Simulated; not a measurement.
# The crystal structure of Nb₃Au

Nb₃Au in the cubic space group Pm3̄n, with a = 5.171 Å. The picture shows the structure after relaxing cell and atoms with PBEsol.

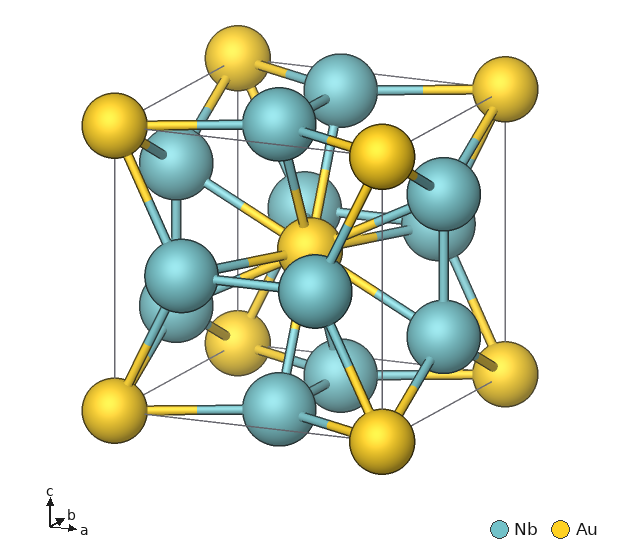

The frame is the conventional cell.

Each Nb has two Nb neighbours, 2.59 Å away, in a straight line. Around each Au lie twelve Nb, at the corners of a distorted icosahedron, 2.89 Å away.

With 2 formula units in a cell of 138.3 Å³ the density is 11.43 g/cm³.

Cost of the run (cell relaxation, PBEsol, spin-orbit, Nb3Au, 8 atoms, k-mesh 6×6×6, cutoff 420 eV): 18 s of wall time on 8 threads of AMD EPYC 9R45 (Zen 5), shared host.
